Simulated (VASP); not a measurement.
# TiCo: electron bands by spin

TiCo, cubic, space group Pm3̄m (No. 221), a = 3.025 Å. Computed with PBEsol in VASP (13 × 13 × 13 k-points). The cell of 2 atoms carries a moment of 0.85 μB. Zero is the Fermi level, the same for both spins.

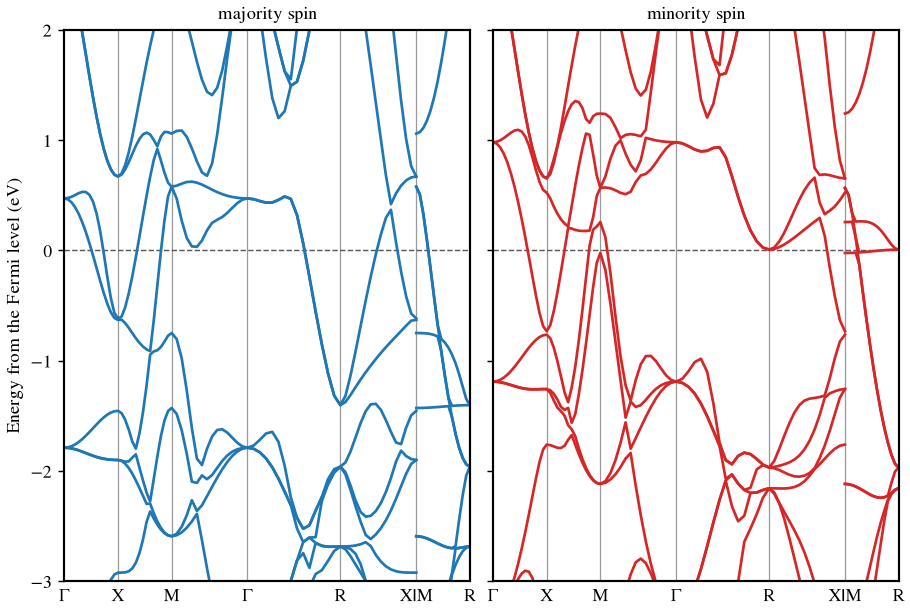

Two majority bands cross the Fermi level. Two minority bands cross the Fermi level. The bands are those of this one magnetic state; whether another order of the moments lies lower isn't tested here. The run says nothing on whether this crystal structure is the stable one.

The run (VASP, SCF and bands, PBEsol, spin-polarised, TiCo, 2 atoms, k-mesh 13×13×13, cutoff 400 eV) took 49 s on 2 MPI ranks of Intel Xeon Platinum 8259CL at 2.50GHz (Skylake/Cascade Lake), shared host.
